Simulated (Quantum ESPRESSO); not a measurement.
# Hp calculation, with input and output: Nd (part 1 of 2)

Nd (Im-3m, 1 atom in the cell), computed with Kohn-Sham DFT of a periodic cell, revPBE, DFT+U, JTH 2.0 PBE, spin-polarised (Quantum ESPRESSO 7.5).

The structure derives from a Materials Project entry. The geometry was changed: volume scaled by 0.88.

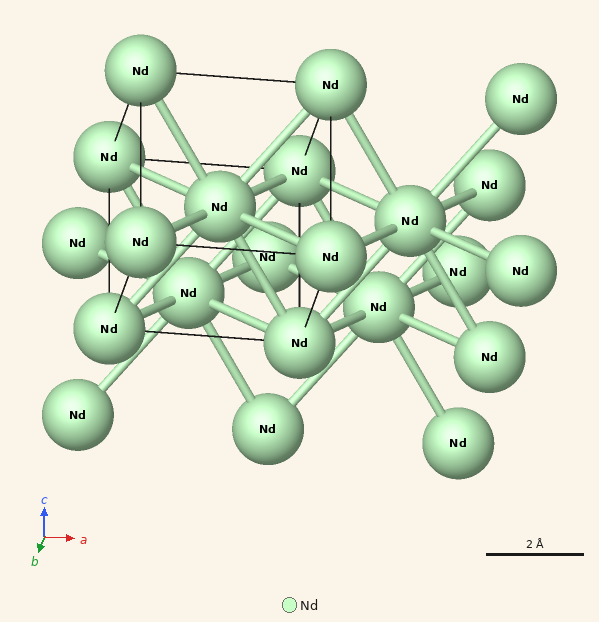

Figure 1. The input geometry (ball-and-stick view of the cell 2 times as large as that of the calculation, set on its symmetry axes, repeated 2 × 2 × 1, seen at an oblique angle). Near neighbours in the crystal (not all of them lie inside the picture): Nd has 8 Nd at 3.44 Å.

**Input file**
```
&CONTROL
  calculation = 'scf'
  prefix = 'pwscf'
  outdir = './tmp'
  pseudo_dir = './pseudo'
  tprnfor = .true.
  tstress = .true.
  disk_io = 'low'
/
&SYSTEM
  ibrav = 0
  nat = 1
  ntyp = 1
  ecutwfc = 50
  ecutrho = 300
  nbnd = 16
  input_dft = 'revpbe'
  occupations = 'smearing'
  smearing = 'mv'
  degauss = 0.01999163
  nspin = 2
  starting_magnetization(1) = 0.2143
/
&ELECTRONS
  conv_thr = 2d-10
  electron_maxstep = 120
  mixing_beta = 0.3
/
ATOMIC_SPECIES
Nd   144.2420 Nd.GGA_PBE-JTH.UPF
CELL_PARAMETERS bohr
  -3.7584567527    3.7584567527    3.7584567527
   3.7584567527   -3.7584567527    3.7584567527
   3.7584567527    3.7584567527   -3.7584567527
ATOMIC_POSITIONS bohr
Nd     0.0000000000    0.0000000000    0.0000000000
K_POINTS automatic
8 8 8 0 0 0
HUBBARD {atomic}
U Nd-4f 0.0001
```

**File scf2.in**
```
&CONTROL
  calculation = 'scf'
  prefix = 'pwscf'
  outdir = './tmp'
  pseudo_dir = './pseudo'
  tprnfor = .true.
  tstress = .true.
  disk_io = 'low'
/
&SYSTEM
  ibrav = 0
  nat = 1
  ntyp = 1
  ecutwfc = 50
  ecutrho = 300
  nbnd = 16
  input_dft = 'revpbe'
  occupations = 'smearing'
  smearing = 'mv'
  degauss = 0.01999163
  nspin = 2
  starting_magnetization(1) = 0.2143
/
&ELECTRONS
  conv_thr = 1d-13
  electron_maxstep = 120
  mixing_beta = 0.3
  startingpot = 'file'
  startingwfc = 'file'
/
ATOMIC_SPECIES
Nd   144.2420 Nd.GGA_PBE-JTH.UPF
CELL_PARAMETERS bohr
  -3.7584567527    3.7584567527    3.7584567527
   3.7584567527   -3.7584567527    3.7584567527
   3.7584567527    3.7584567527   -3.7584567527
ATOMIC_POSITIONS bohr
Nd     0.0000000000    0.0000000000    0.0000000000
K_POINTS automatic
8 8 8 0 0 0
HUBBARD {atomic}
U Nd-4f 0.0001
```

**File hp.in**
```
&INPUTHP
  prefix = 'pwscf'
  outdir = './tmp'
  nq1 = 1
  nq2 = 1
  nq3 = 1
  conv_thr_chi = 1d-06
  niter_max = 80
  iverbosity = 1
  alpha_mix(1) = 0.15
/
```

Launch command:
```bash
OMP_NUM_THREADS=1 pw.x -in pw.in > pw.out
OMP_NUM_THREADS=1 pw.x -in scf2.in > scf2.out
OMP_NUM_THREADS=1 hp.x -in hp.in > hp.out
```

**What the program printed**
```
This program is part of the open-source Quantum ESPRESSO suite
     for quantum simulation of materials; please cite
         "P. Giannozzi et al., J. Phys.:Condens. Matter 21 395502 (2009);
         "P. Giannozzi et al., J. Phys.:Condens. Matter 29 465901 (2017);
         "P. Giannozzi et al., J. Chem. Phys. 152 154105 (2020);
          URL
     in publications or presentations arising from this work. More details at

     file Nd.GGA_PBE-JTH.UPF: wavefunction(s)  6S 5P 0P 5D 0D 4F 0F renormalized

     IMPORTANT: XC functional enforced from input :
     Exchange-correlation= REVPBE
                           (   1   4   4   4   0   0   0)
     Any further DFT definition will be discarded
     Please, verify this is what you really want

     Message from routine setup:
     using ibrav=0 with symmetry is DISCOURAGED, use correct ibrav instead

     G-vector sticks info
     --------------------
     sticks:   dense  smooth     PW     G-vecs:    dense   smooth      PW
     Sum         945     631    229                18605    10149    2171

     Using Slab Decomposition

     bravais-lattice index     =            0
     lattice parameter (alat)  =       6.5098  a.u.
     unit-cell volume          =     212.3678 (a.u.)^3
     number of atoms/cell      =            1
     number of atomic types    =            1
     number of electrons       =        14.00
     number of Kohn-Sham states=           16
     kinetic-energy cutoff     =      50.0000  Ry
     charge density cutoff     =     300.0000  Ry
     scf convergence threshold =      2.0E-10
     mixing beta               =       0.3000
     number of iterations used =            8  plain     mixing
     Exchange-correlation= REVPBE
                           (   1   4   4   4   0   0   0)
     Hubbard projectors: atomic
     Hubbard parameters of DFT+U (Dudarev formulation) in eV:
     U(Nd-4f) =  0.0001

     Internal variables: lda_plus_u =T, lda_plus_u_kind = 0

     Internal variables: orbital_resolved =F, hub_pot_fix =F, apply_U = F

     celldm(1)=   6.509838  celldm(2)=   0.000000  celldm(3)=   0.000000
     celldm(4)=   0.000000  celldm(5)=   0.000000  celldm(6)=   0.000000

     crystal axes: (cart. coord. in units of alat)
               a(1) = (  -0.577350   0.577350   0.577350 )
               a(2) = (   0.577350  -0.577350   0.577350 )
               a(3) = (   0.577350   0.577350  -0.577350 )

     reciprocal axes: (cart. coord. in units 2 pi/alat)
               b(1) = ( -0.000000  0.866025  0.866025 )
               b(2) = (  0.866025 -0.000000  0.866025 )
               b(3) = (  0.866025  0.866025  0.000000 )

     PseudoPot. # 1 for Nd read from file:
     Nd.GGA_PBE-JTH.UPF
     Pseudo is Projector augmented-wave + core cor, Zval = 14.0
     Generated using ATOMPAW code
     Shape of augmentation charge: SINC**2
     Using radial grid of 1105 points,  8 beta functions with:
                l(1) =   0
                l(2) =   0
                l(3) =   1
                l(4) =   1
                l(5) =   2
                l(6) =   2
                l(7) =   3
                l(8) =   3
     Q(r) pseudized with 0 coefficients

     atomic species   valence    mass     pseudopotential
     Nd               14.00   144.24200     Nd( 1.00)

     Starting magnetic structure
     atomic species   magnetization
     Nd              0.214

     48 Sym. Ops., with inversion, found

   Cartesian axes

     site n.     atom                  positions (alat units)
         1        Nd     tau(   1) = (   0.0000000   0.0000000   0.0000000  )

     number of k points=    29  Marzari-Vanderbilt smearing, width (Ry)=  0.0200
                       cart. coord. in units 2pi/alat
        k(    1) = (   0.0000000   0.0000000   0.0000000), wk =   0.0019531
        k(    2) = (   0.1082532   0.1082532   0.0000000), wk =   0.0234375
        k(    3) = (   0.2165064   0.2165064   0.0000000), wk =   0.0234375
        k(    4) = (   0.3247595   0.3247595   0.0000000), wk =   0.0234375
        k(    5) = (  -0.4330127  -0.4330127   0.0000000), wk =   0.0117188
        k(    6) = (   0.2165064   0.1082532   0.1082532), wk =   0.0468750
        k(    7) = (   0.3247595   0.2165064   0.1082532), wk =   0.0937500
        k(    8) = (   0.4330127   0.3247595   0.1082532), wk =   0.0937500
        k(    9) = (   0.4330127   0.2165064   0.2165064), wk =   0.0468750
        k(   10) = (   0.5412659   0.3247595   0.2165064), wk =   0.0468750
        k(   11) = (   0.2165064   0.2165064   0.2165064), wk =   0.0156250
        k(   12) = (   0.3247595   0.3247595   0.2165064), wk =   0.0468750
        k(   13) = (   0.4330127   0.4330127   0.2165064), wk =   0.0234375
        k(   14) = (   0.0000000   0.0000000   0.2165064), wk =   0.0117188
        k(   15) = (   0.4330127   0.3247595   0.3247595), wk =   0.0468750
        k(   16) = (   0.0000000  -0.1082532   0.3247595), wk =   0.0468750
        k(   17) = (  -0.0000000  -0.2165064   0.4330127), wk =   0.0468750
        k(   18) = (   0.1082532  -0.1082532   0.4330127), wk =   0.0468750
        k(   19) = (  -0.8660254  -0.3247595  -0.3247595), wk =   0.0234375
        k(   20) = (  -0.7577722  -0.2165064  -0.3247595), wk =   0.0937500
        k(   21) = (  -0.6495191  -0.2165064  -0.2165064), wk =   0.0156250
        k(   22) = (   0.4330127   0.4330127   0.4330127), wk =   0.0039062
        k(   23) = (   0.0000000   0.0000000   0.4330127), wk =   0.0117188
        k(   24) = (  -0.0000000  -0.1082532   0.5412659), wk =   0.0468750
        k(   25) = (  -0.8660254  -0.2165064  -0.2165064), wk =   0.0234375
        k(   26) = (  -0.7577722  -0.1082532  -0.2165064), wk =   0.0468750
        k(   27) = (  -0.0000000  -0.0000000   0.6495191), wk =   0.0117188
        k(   28) = (  -0.8660254  -0.1082532  -0.1082532), wk =   0.0234375
        k(   29) = (  -0.8660254  -0.8660254  -0.8660254), wk =   0.0019531

     Dense  grid:    18605 G-vectors     FFT dimensions: (  36,  36,  36)

     Smooth grid:    10149 G-vectors     FFT dimensions: (  30,  30,  30)

     Generating pointlists ...
     new r_m :   0.4125 (alat units)  2.6853 (a.u.) for type    1

     Initial potential from superposition of free atoms

     starting charge      13.9938, renormalised to      14.0000

     STARTING HUBBARD OCCUPATIONS:

     =================== HUBBARD OCCUPATIONS ===================
     ------------------------ ATOM    1 ------------------------
     Tr[ns(  1)] (up, down, total) =   3.00000  0.00000  3.00000
     Atomic magnetic moment for atom   1 =   3.00000
     SPIN  1
     eigenvalues:
       0.429  0.429  0.429  0.429  0.429  0.429  0.429
     eigenvectors (columns):
       1.000  0.000  0.000  0.000  0.000  0.000  0.000
       0.000  1.000  0.000  0.000  0.000  0.000  0.000
       0.000  0.000  1.000  0.000  0.000  0.000  0.000
       0.000  0.000  0.000  1.000  0.000  0.000  0.000
       0.000  0.000  0.000  0.000  1.000  0.000  0.000
       0.000  0.000  0.000  0.000  0.000  1.000  0.000
       0.000  0.000  0.000  0.000  0.000  0.000  1.000
     occupation matrix ns (before diag.):
       0.429  0.000  0.000  0.000  0.000  0.000  0.000
       0.000  0.429  0.000  0.000  0.000  0.000  0.000
       0.000  0.000  0.429  0.000  0.000  0.000  0.000
       0.000  0.000  0.000  0.429  0.000  0.000  0.000
       0.000  0.000  0.000  0.000  0.429  0.000  0.000
       0.000  0.000  0.000  0.000  0.000  0.429  0.000
       0.000  0.000  0.000  0.000  0.000  0.000  0.429
     SPIN  2
     eigenvalues:
       0.000  0.000  0.000  0.000  0.000  0.000  0.000
     eigenvectors (columns):
       1.000  0.000  0.000  0.000  0.000  0.000  0.000
       0.000  1.000  0.000  0.000  0.000  0.000  0.000
       0.000  0.000  1.000  0.000  0.000  0.000  0.000
       0.000  0.000  0.000  1.000  0.000  0.000  0.000
       0.000  0.000  0.000  0.000  1.000  0.000  0.000
       0.000  0.000  0.000  0.000  0.000  1.000  0.000
       0.000  0.000  0.000  0.000  0.000  0.000  1.000
     occupation matrix ns (before diag.):
       0.000  0.000  0.000  0.000  0.000  0.000  0.000
       0.000  0.000  0.000  0.000  0.000  0.000  0.000
       0.000  0.000  0.000  0.000  0.000  0.000  0.000
       0.000  0.000  0.000  0.000  0.000  0.000  0.000
       0.000  0.000  0.000  0.000  0.000  0.000  0.000
       0.000  0.000  0.000  0.000  0.000  0.000  0.000
       0.000  0.000  0.000  0.000  0.000  0.000  0.000

     Number of occupied Hubbard levels =    3.0000

     Atomic wfc used for Hubbard projectors are NOT orthogonalized

     Starting wfcs are   32 randomized atomic wfcs

     Self-consistent Calculation

     iteration #  1     ecut=    50.00 Ry     beta= 0.30
     Davidson diagonalization with overlap
     ethr =  1.00E-02,  avg # of iterations =  1.7

     =================== HUBBARD OCCUPATIONS ===================
     ------------------------ ATOM    1 ------------------------
     Tr[ns(  1)] (up, down, total) =   4.60234  0.01934  4.62169
     Atomic magnetic moment for atom   1 =   4.58300
     SPIN  1
     eigenvalues:
       0.513  0.513  0.513  0.748  0.771  0.771  0.771
     eigenvectors (columns):
       0.000 -0.000  0.000 -0.000  0.020 -0.969  0.247
      -0.150  0.385 -0.674  0.000 -0.574 -0.064 -0.205
      -0.051 -0.690 -0.383 -0.000 -0.214  0.137  0.557
      -0.980 -0.037  0.197  0.000 -0.000 -0.000  0.000
      -0.000 -0.000 -0.000 -1.000 -0.000 -0.000 -0.000
      -0.117  0.298 -0.522 -0.000  0.740  0.083  0.264
       0.039  0.534  0.296 -0.000 -0.277  0.177  0.719
     occupation matrix ns (before diag.):
       0.771  0.000  0.000  0.000 -0.000  0.000  0.000
       0.000  0.610 -0.000  0.000  0.000 -0.125 -0.000
       0.000 -0.000  0.610  0.000 -0.000  0.000  0.125
       0.000  0.000  0.000  0.513 -0.000 -0.000  0.000
      -0.000  0.000 -0.000 -0.000  0.748 -0.000 -0.000
       0.000 -0.125  0.000 -0.000 -0.000  0.675  0.000
       0.000 -0.000  0.125  0.000 -0.000  0.000  0.675
     SPIN  2
     eigenvalues:
       0.002  0.002  0.002  0.002  0.004  0.004  0.004
     eigenvectors (columns):
      -0.000  0.985  0.174  0.018 -0.000  0.000 -0.000
      -0.000  0.104 -0.570 -0.199 -0.607 -0.443  0.247
       0.000  0.024 -0.198  0.579  0.081  0.295  0.729
       0.000 -0.000  0.000 -0.000 -0.633  0.739 -0.229
       1.000  0.000 -0.000 -0.000  0.000 -0.000  0.000
       0.000 -0.135  0.735  0.257 -0.470 -0.343  0.191
       0.000  0.031 -0.256  0.747 -0.063 -0.229 -0.565
     occupation matrix ns (before diag.):
       0.002  0.000 -0.000  0.000  0.000  0.000  0.000
       0.000  0.003 -0.000 -0.000  0.000  0.001 -0.000
      -0.000 -0.000  0.003  0.000 -0.000 -0.000 -0.001
       0.000 -0.000  0.000  0.004 -0.000 -0.000  0.000
       0.000  0.000 -0.000 -0.000  0.002 -0.000 -0.000
       0.000  0.001 -0.000 -0.000 -0.000  0.003  0.000
       0.000 -0.000 -0.001  0.000 -0.000  0.000  0.003

     Number of occupied Hubbard levels =    4.6217

     total energy              =    -537.54498009 Ry
     estimated scf accuracy    <       0.47333402 Ry

     total magnetization       =     5.30 Bohr mag/cell
     absolute magnetization    =     5.30 Bohr mag/cell

     iteration #  2     ecut=    50.00 Ry     beta= 0.30
     Davidson diagonalization with overlap
     ethr =  3.38E-03,  avg # of iterations =  2.4

     total energy              =    -537.64989464 Ry
     estimated scf accuracy    <       3.11785810 Ry

     total magnetization       =     0.77 Bohr mag/cell
     absolute magnetization    =     0.77 Bohr mag/cell

     iteration #  3     ecut=    50.00 Ry     beta= 0.30
     Davidson diagonalization with overlap
     ethr =  3.38E-03,  avg # of iterations =  1.7

     total energy              =    -537.84060090 Ry
     estimated scf accuracy    <       0.10393223 Ry

     total magnetization       =     3.80 Bohr mag/cell
     absolute magnetization    =     3.80 Bohr mag/cell

     iteration #  4     ecut=    50.00 Ry     beta= 0.30
     Davidson diagonalization with overlap
     ethr =  7.42E-04,  avg # of iterations =  2.2

     total energy              =    -537.83006120 Ry
     estimated scf accuracy    <       0.66572732 Ry

     total magnetization       =     5.64 Bohr mag/cell
     absolute magnetization    =     5.64 Bohr mag/cell

     iteration #  5     ecut=    50.00 Ry     beta= 0.30
     Davidson diagonalization with overlap
     ethr =  7.42E-04,  avg # of iterations =  1.2

     total energy              =    -537.89531662 Ry
     estimated scf accuracy    <       0.00135948 Ry

     total magnetization       =     4.17 Bohr mag/cell
     absolute magnetization    =     4.17 Bohr mag/cell

     iteration #  6     ecut=    50.00 Ry     beta= 0.30
     Davidson diagonalization with overlap
     ethr =  9.71E-06,  avg # of iterations =  2.7

     total energy              =    -537.89747116 Ry
     estimated scf accuracy    <       0.00089099 Ry

     total magnetization       =     4.19 Bohr mag/cell
     absolute magnetization    =     4.19 Bohr mag/cell

     iteration #  7     ecut=    50.00 Ry     beta= 0.30
     Davidson diagonalization with overlap
     ethr =  6.36E-06,  avg # of iterations =  1.6

     total energy              =    -537.89820533 Ry
     estimated scf accuracy    <       0.00427771 Ry

     total magnetization       =     4.11 Bohr mag/cell
     absolute magnetization    =     4.11 Bohr mag/cell

     iteration #  8     ecut=    50.00 Ry     beta= 0.30
     Davidson diagonalization with overlap
     ethr =  6.36E-06,  avg # of iterations =  1.1

     total energy              =    -537.89919988 Ry
     estimated scf accuracy    <       0.00009804 Ry

     total magnetization       =     4.23 Bohr mag/cell
     absolute magnetization    =     4.23 Bohr mag/cell

     iteration #  9     ecut=    50.00 Ry     beta= 0.30
     Davidson diagonalization with overlap
     ethr =  7.00E-07,  avg # of iterations =  1.7

     total energy              =    -537.89592050 Ry
     estimated scf accuracy    <       0.00042655 Ry

     total magnetization       =     4.17 Bohr mag/cell
     absolute magnetization    =     4.17 Bohr mag/cell

     iteration # 10     ecut=    50.00 Ry     beta= 0.30
     Davidson diagonalization with overlap
     ethr =  7.00E-07,  avg # of iterations =  3.2

     total energy              =    -537.90040467 Ry
     estimated scf accuracy    <       0.00381629 Ry

     total magnetization       =     4.23 Bohr mag/cell
     absolute magnetization    =     4.23 Bohr mag/cell

     iteration # 11     ecut=    50.00 Ry     beta= 0.30
     Davidson diagonalization with overlap
     ethr =  7.00E-07,  avg # of iterations =  1.7

     total energy              =    -537.89860028 Ry
     estimated scf accuracy    <       0.00140862 Ry

     total magnetization       =     4.22 Bohr mag/cell
     absolute magnetization    =     4.22 Bohr mag/cell

     iteration # 12     ecut=    50.00 Ry     beta= 0.30
     Davidson diagonalization with overlap
     ethr =  7.00E-07,  avg # of iterations =  2.3

     total energy              =    -537.90032897 Ry
     estimated scf accuracy    <       0.00032225 Ry

     total magnetization       =     4.07 Bohr mag/cell
     absolute magnetization    =     4.07 Bohr mag/cell

     iteration # 13     ecut=    50.00 Ry     beta= 0.30
     Davidson diagonalization with overlap
     ethr =  7.00E-07,  avg # of iterations =  1.5

     total energy              =    -537.90071481 Ry
     estimated scf accuracy    <       0.00003476 Ry

     total magnetization       =     4.10 Bohr mag/cell
     absolute magnetization    =     4.10 Bohr mag/cell

     iteration # 14     ecut=    50.00 Ry     beta= 0.30
     Davidson diagonalization with overlap
     ethr =  2.48E-07,  avg # of iterations =  2.2

     total energy              =    -537.90076312 Ry
     estimated scf accuracy    <       0.00011944 Ry

     total magnetization       =     4.06 Bohr mag/cell
     absolute magnetization    =     4.06 Bohr mag/cell

     iteration # 15     ecut=    50.00 Ry     beta= 0.30
     Davidson diagonalization with overlap
     ethr =  2.48E-07,  avg # of iterations =  1.4

     total energy              =    -537.90078701 Ry
     estimated scf accuracy    <       0.00006643 Ry

     total magnetization       =     4.03 Bohr mag/cell
     absolute magnetization    =     4.03 Bohr mag/cell

     iteration # 16     ecut=    50.00 Ry     beta= 0.30
     Davidson diagonalization with overlap
     ethr =  2.48E-07,  avg # of iterations =  1.9

     total energy              =    -537.90083522 Ry
     estimated scf accuracy    <       0.00000556 Ry

     total magnetization       =     4.04 Bohr mag/cell
     absolute magnetization    =     4.04 Bohr mag/cell

     iteration # 17     ecut=    50.00 Ry     beta= 0.30
     Davidson diagonalization with overlap
     ethr =  3.97E-08,  avg # of iterations =  2.1

     total energy              =    -537.90084418 Ry
     estimated scf accuracy    <       0.00000004 Ry

     total magnetization       =     4.03 Bohr mag/cell
     absolute magnetization    =     4.03 Bohr mag/cell

     iteration # 18     ecut=    50.00 Ry     beta= 0.30
     Davidson diagonalization with overlap
     ethr =  2.81E-10,  avg # of iterations =  4.5
```

The Quantum ESPRESSO run behind this took 6.3 min (wall time) on one thread of Arm Neoverse V1. The host was shared with other jobs.
